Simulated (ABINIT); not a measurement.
**A GW chain in ABINIT: TiO2 (Imma)**

Wanted: ground state, empty states, screening and self-energy for TiO2 (Imma).

Program: ABINIT 10.8.3. Level of theory: LDA and many-body steps on it, plane waves. Results are calculated unless marked as measured.

**1. Set-up**

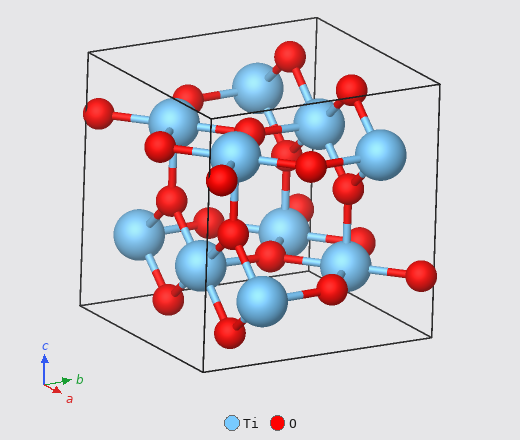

The cell as given, slightly off an axis (titanium blue, oxygen red). This picture shows the conventional cell, with its axes. Some periodic images of atoms are drawn too.

As a file:

```cif
data_structure
_symmetry_space_group_name_H-M 'P 1'
_symmetry_Int_Tables_number 1
_cell_length_a 5.5185
_cell_length_b 5.5185
_cell_length_c 5.5185
_cell_angle_alpha 114.801
_cell_angle_beta 106.874
_cell_angle_gamma 106.874
_cell_volume 128.52
loop_
_atom_site_label
_atom_site_type_symbol
_atom_site_fract_x
_atom_site_fract_y
_atom_site_fract_z
_atom_site_occupancy
Ti1 Ti 0.50475 0.75475 0.75000 1
Ti2 Ti 0.49524 0.24524 0.25000 1
Ti3 Ti 0.00000 0.00000 0.50000 1
Ti4 Ti 0.00000 0.50000 0.00000 1
O5 O 0.30492 0.30477 0.49985 1
O6 O 0.19548 0.25038 0.94510 1
O7 O 0.30492 0.80507 0.00015 1
O8 O 0.80528 0.25038 0.55490 1
O9 O 0.19472 0.74962 0.44510 1
O10 O 0.80452 0.74962 0.05490 1
O11 O 0.69508 0.19493 0.99985 1
O12 O 0.69508 0.69523 0.50015 1
```

The cell and positions are those that the Materials Project relaxed with its own functionals (PBE, PBE+U or r2SCAN), kept fixed. This is not the form that TiO2 usually takes at ambient conditions.

**2. Ground state**

This step: ABINIT 10.8.3; DFT, LDA, plane waves, norm-conserving pseudopotentials.

The ground-state density comes first.

File run.abi:

```
acell 3*1.0 Angstrom
rprim 
  -2.973160000000 3.287369000000 3.287402000000
  2.973160000000 -3.287369000000 3.287402000000
  2.973160000000 3.287369000000 -3.287402000000
ntypat 2
znucl 22 8
natom 12
typat 1 1 1 1 2 2 2 2 2 2 2 2
xred 
  0.504755000000 0.754755000000 0.750000000000
  0.495245000000 0.245245000000 0.250000000000
  -0.000000000000 0.000000000000 0.500000000000
  -0.000000000000 0.500000000000 0.000000000000
  0.304919000000 0.304770000000 0.499851000000
  0.195484000000 0.250383000000 0.945101000000
  0.304919000000 0.805068000000 0.000149000000
  0.805282000000 0.250383000000 0.554899000000
  0.194718000000 0.749617000000 0.445101000000
  0.804516000000 0.749617000000 0.054899000000
  0.695081000000 0.194932000000 0.999851000000
  0.695081000000 0.695230000000 0.500149000000
pp_dirpath "pseudos"
pseudos "Ti.upf, O.upf"
ecut 38
ngkpt 4 4 4
nshiftk 1
shiftk 0 0 0
kptopt 1
chksymbreak 0
nband 58
occopt 1
tolvrs 1e-08
nstep 60
prtwf 0
optforces 0
optstress 0
indata_prefix "in"
outdata_prefix "out"
tmpdata_prefix "tmp"
```

On the command line:

```bash
$ OMP_NUM_THREADS=1 mpirun -n 8 abinit run.abi > log
```

Numbers of over 12 decimals in the logs are rounded to 6 here.

Log:

```text
.Version 10.8.3 of ABINIT. v10.8.2 released Aug 2026.

 Symmetries : space group C2/m (# 12); Bravais mC (1-face-center monocl.)
================================================================================
 Values of the parameters that define the memory need of the present run
     intxc =       0    ionmov =       0      iscf =       7    lmnmax =       6
     lnmax =       6     mgfft =      60  mpssoang =       3    mqgrid =    3001
     natom =      12  nloc_mem =       1    nspden =       1   nspinor =       1
    nsppol =       1      nsym =       4    n1xccc =    2501    ntypat =       2
    occopt =       1   xclevel =       1
-    mband =          58        mffmem =           1         mkmem =           3
       mpw =        9744          nfft =      216000          nkpt =          24
================================================================================
  Rough estimation (10% accuracy) of disk space for files :
================================================================================

--------------------------------------------------------------------------------
------------- Echo of variables that govern the present computation ------------
--------------------------------------------------------------------------------
 -outvars: echo values of preprocessed input variables --------
            acell      1.8897261259E+00  1.8897261259E+00  1.8897261259E+00 Bohr

      chksymbreak           0
             ecut      3.80000000E+01 Hartree
-          fftalg         312

              ixc       -1012
              kpt      0.00000000E+00  0.00000000E+00  0.00000000E+00
                       2.50000000E-01  0.00000000E+00  0.00000000E+00
                       5.00000000E-01  0.00000000E+00  0.00000000E+00
                       0.00000000E+00  2.50000000E-01  0.00000000E+00
                       2.50000000E-01  2.50000000E-01  0.00000000E+00
                       5.00000000E-01  2.50000000E-01  0.00000000E+00
                      -2.50000000E-01  2.50000000E-01  0.00000000E+00
                       0.00000000E+00  5.00000000E-01  0.00000000E+00
                       2.50000000E-01  5.00000000E-01  0.00000000E+00
   [... 13 further rows ...]
                       2.50000000E-01  5.00000000E-01  5.00000000E-01
                       5.00000000E-01  5.00000000E-01  5.00000000E-01
         kptrlatt        4    0    0      0    4    0      0    0    4
          kptrlen      4.17135714E+01
P           mkmem           3
            natom          12
            nband          58
            ngfft          60      60      60
             nkpt          24
            nstep          60
             nsym           4
           ntypat           2
              occ      2.000000  2.000000  2.000000  2.000000  2.000000  2.000000
                       2.000000  2.000000  2.000000  2.000000  2.000000  2.000000
                       2.000000  2.000000  2.000000  2.000000  2.000000  2.000000
                       2.000000  2.000000  2.000000  2.000000  2.000000  2.000000
                       2.000000  2.000000  2.000000  2.000000  2.000000  2.000000
                       2.000000  2.000000  2.000000  2.000000  2.000000  2.000000
                       2.000000  2.000000  2.000000  2.000000  2.000000  2.000000
                       2.000000  2.000000  2.000000  2.000000  2.000000  2.000000
                       0.000000  0.000000  0.000000  0.000000  0.000000  0.000000
                       0.000000  0.000000  0.000000  0.000000
        optforces           0
        optstress           0
            prtwf           0
            rprim     -2.9731600000E+00  3.2873690000E+00  3.2874020000E+00
[...]
spgroup          12

           tolvrs      1.00000000E-08

             xred      5.0475500000E-01  7.5475500000E-01  7.5000000000E-01
[...]
znucl       22.00000    8.00000

================================================================================

 chkinp: Checking input parameters for consistency.

================================================================================
== DATASET  1 ==================================================================
-   mpi_nproc: 8, omp_nthreads: 1 (-1 if OMP is not activated)

--- !DatasetInfo
iteration_state: {dtset: 1, }
dimensions: {natom: 12, nkpt: 24, mband: 58, nsppol: 1, nspinor: 1, nspden: 1, mpw: 9744, }
cutoff_energies: {ecut:  38.0, pawecutdg:  -1.0, }
electrons: {nelect:   9.60000000E+01, charge:   0.00000000E+00, occopt:   1.00000000E+00, tsmear:   1.00000000E-02, }

 Real(R)+Recip(G) space primitive vectors, cartesian coordinates (Bohr,Bohr^-1):
 R(1)= -5.6184581  6.2122271  6.2122894  G(1)=  0.0000000  0.0804864  0.0804856
 R(2)=  5.6184581 -6.2122271  6.2122894  G(2)=  0.0889924  0.0000000  0.0804856
 R(3)=  5.6184581  6.2122271 -6.2122894  G(3)=  0.0889924  0.0804864  0.0000000
 Unit cell volume ucvol=  8.6731358E+02 bohr^3
 Angles (23,13,12)=  1.14800721E+02  1.06874443E+02  1.06873590E+02 degrees

 getcut: wavevector=  0.0000  0.0000  0.0000  ngfft=  60  60  60
         ecut(hartree)=     38.000   => boxcut(ratio)=   2.07385

--- Pseudopotential description ------------------------------------------------
- Ti Generated using ONCVPSP code by D. R. Hamann
- 22.00000  12.00000  180309                  znucl, zion, pspdat
[...]
_setup2: Arith. and geom. avg. npw (full set) are    9702.734    9702.716

================================================================================

--- !BeginCycle
iteration_state: {dtset: 1, }
solver: {iscf: 7, nstep: 60, nline: 4, wfoptalg: 0, }
tolerances: {tolvrs: 1.00E-08, }

     iter   Etot(hartree)      deltaE(h)  residm     vres2
 ETOT  1  -368.25176575877    -3.683E+02 1.517E-01 6.286E+03
 ETOT  2  -338.89747843149     2.935E+01 3.425E-02 1.126E+05
 ETOT  3  -369.88509066275    -3.099E+01 1.209E-01 1.300E+03
 ETOT  4  -369.97568983438    -9.060E-02 3.497E-02 1.009E+03
 ETOT  5  -370.07772098637    -1.020E-01 1.401E-02 4.868E+02
 ETOT  6  -370.12643562700    -4.871E-02 9.434E-03 2.615E+02
 ETOT  7  -370.17283963713    -4.640E-02 7.209E-03 4.713E+01
 ETOT  8  -370.18138415683    -8.545E-03 2.126E-03 7.369E+00
 ETOT  9  -370.18269927966    -1.315E-03 2.119E-03 1.259E+00
 ETOT 10  -370.18293537732    -2.361E-04 9.047E-04 2.092E-01
[...]
ETOT 15  -370.18298376224    -1.214E-08 1.215E-03 4.354E-06
 ETOT 16  -370.18298376311    -8.741E-10 7.457E-04 3.078E-07
 ETOT 17  -370.18298376315    -4.121E-11 9.449E-04 2.054E-07
 ETOT 18  -370.18298376319    -3.723E-11 5.154E-04 3.102E-08
 ETOT 19  -370.18298376320    -8.015E-12 5.984E-04 2.491E-09

 At SCF step   19       vres2   =  2.49E-09 < tolvrs=  1.00E-08 =>converged.

--- !ResultsGS
iteration_state: {dtset: 1, }
comment   : Summary of ground state results
lattice_vectors:
- [ -5.6184581,   6.2122271,   6.2122894, ]
- [  5.6184581,  -6.2122271,   6.2122894, ]
- [  5.6184581,   6.2122271,  -6.2122894, ]
lattice_lengths: [  10.42839,   10.42839,   10.42839, ]
lattice_angles: [114.801, 106.874, 106.874, ] # degrees, (23, 13, 12)
lattice_volume:   8.6731358E+02
convergence: {deltae: -8.015E-12, res2:  2.491E-09, residm:  5.984E-04, diffor:  0.000E+00, }
etotal    :  -3.70182984E+02
entropy   :   0.00000000E+00
fermie    :   1.80004946E-01
cartesian_stress_tensor: null
pressure_GPa: null
xred      :
- [  5.0475E-01,   7.5475E-01,   7.5000E-01, Ti]
- [  4.9525E-01,   2.4525E-01,   2.5000E-01, Ti]
- [ -1.6075E-17,  -1.6075E-17,   5.0000E-01, Ti]
- [  1.6075E-17,   5.0000E-01,   4.5525E-18, Ti]
- [  3.0492E-01,   3.0477E-01,   4.9985E-01,  O]
- [  1.9548E-01,   2.5038E-01,   9.4510E-01,  O]
- [  3.0492E-01,   8.0507E-01,   1.4900E-04,  O]
- [  8.0528E-01,   2.5038E-01,   5.5490E-01,  O]
- [  1.9472E-01,   7.4962E-01,   4.4510E-01,  O]
- [  8.0452E-01,   7.4962E-01,   5.4899E-02,  O]
- [  6.9508E-01,   1.9493E-01,   9.9985E-01,  O]
- [  6.9508E-01,   6.9523E-01,   5.0015E-01,  O]
cartesian_forces: null
force_length_stats: {min: null, max: null, mean: null, }

 Integrated electronic density in atomic spheres:
 ------------------------------------------------
 Atom  Sphere_radius  Integrated_density
[...]
================================================================================

 ----iterations are completed or convergence reached----

 Mean square residual over all n,k,spin=   45.361E-07; max=  59.844E-05
 reduced coordinates (array xred) for   12 atoms
[...]
0.805282000000      0.250383000000      0.554899000000
       0.194718000000      0.749617000000      0.445101000000
       0.804516000000      0.749617000000      0.054899000000
       0.695081000000      0.194932000000      0.999851000000
       0.695081000000      0.695230000000      0.500149000000
 rms dE/dt=  0.0000E+00; max dE/dt=  0.0000E+00; dE/dt below (all hartree)
    1       0.000000000000      0.000000000000      0.000000000000
    2       0.000000000000      0.000000000000      0.000000000000
    3       0.000000000000      0.000000000000      0.000000000000
    4       0.000000000000      0.000000000000      0.000000000000
    5       0.000000000000      0.000000000000      0.000000000000
    6       0.000000000000      0.000000000000      0.000000000000
    7       0.000000000000      0.000000000000      0.000000000000
    8       0.000000000000      0.000000000000      0.000000000000
    9       0.000000000000      0.000000000000      0.000000000000
[...]
cartesian coordinates (angstrom) at end:
[...]
8     -0.000000     3.648316     1.646219
    9      2.973160    -0.360947     1.641183
   10     -0.000000     0.360947     4.928585
   11      1.485694     4.931053    -0.361082
   12      1.487466     1.643684     2.926320
 length scales=  1.889726125908  1.889726125908  1.889726125908 bohr
              =  1.000000000000  1.000000000000  1.000000000000 angstroms
 prteigrs : about to open file out_EIG
 Fermi (or HOMO) energy (hartree) =   0.18000   Average Vxc (hartree)=  -0.43838
 Eigenvalues (hartree) for nkpt=  24  k points:
 kpt#   1, nband= 58, wtk=  0.01563, kpt=  0.0000  0.0000  0.0000 (reduced coord)
  -1.89010   -1.88947   -1.88845   -1.88819   -1.03972   -1.03950   -1.03092   -1.03087
  -1.02615   -1.02587   -1.02561   -1.02542   -1.02541   -1.02532   -1.02424   -1.02310
  -0.47189   -0.42852   -0.42426   -0.42425   -0.41392   -0.41388   -0.40285   -0.40279
  -0.02974   -0.01251    0.00291    0.00959    0.00962    0.01354    0.01364    0.04357
   0.04358    0.05294    0.05299    0.07995    0.08005    0.08649    0.08659    0.10938
   0.13466    0.13490    0.15480    0.15503    0.15504    0.16332    0.16338    0.18000
   0.24538    0.25476    0.26588    0.26808    0.26888    0.27179    0.27518    0.29376
   0.29454    0.29561
 prteigrs : prtvol=0 or 1, do not print more k-points.

--- !EnergyTerms
iteration_state     : {dtset: 1, }
comment             : Components of total free energy in Hartree
kinetic             :  1.79345203249940E+02
hartree             :  8.61507072175636E+01
xc                  : -6.72365878731908E+01
Ewald energy        : -2.61557865695810E+02
psp_core            :  1.21289519077635E+01
local_psp           : -3.00406372043039E+02
non_local_psp       : -1.86070205264235E+01
total_energy        : -3.70182983763197E+02
total_energy_eV     : -1.00731921528701E+04
band_energy         : -4.29939656468100E+01

== END DATASET(S) ==============================================================
================================================================================

 -outvars: echo values of variables after computation  --------
           etotal     -3.7018298376E+02
            nband          58
             nkpt          24
          spgroup          12
 [... the other variables as echoed above ...]

 Calculation completed.
```

The job ended after 2.5 min (8 MPI ranks of Arm Neoverse V2, shared host; peak memory 1.1 GiB).

This step gave:

- total energy: -10073.1922 eV
- gap: 1.779 eV
- k of the valence top: 0, 0, 0
- k of the conduction bottom: 0, 0, 0
- least direct gap: 1.779 eV

The gap is direct, at Γ.

[end of part 1 of 3]

[Paths, hosts, dates, memory and timing lines, banners, echoed tables and standing remarks are left out of the program output.]

[Logs are printed without paths, hosts, clocks, repeated set-up lines and the standing remarks that a program may print on its own settings, such as how far it seeks lower states.]

[Runs of the session that timed out or met a known fault of the program may be left out.]

[Hosts, paths, dates, database ids (printed as entryN), source tags and the programs' standing remarks are cut or masked in the printed files.]

[G0W0 gaps are taken among the corrected bands and points alone; a level outside them can change the order at an edge.]

[Where the unnamed code stands beside ABINIT at settings called matched, ABINIT's density can come from a denser mesh and the files from another edition; pairs whose starting gaps differed by over 0.03 eV were left out, so agreement reads better than it is.]
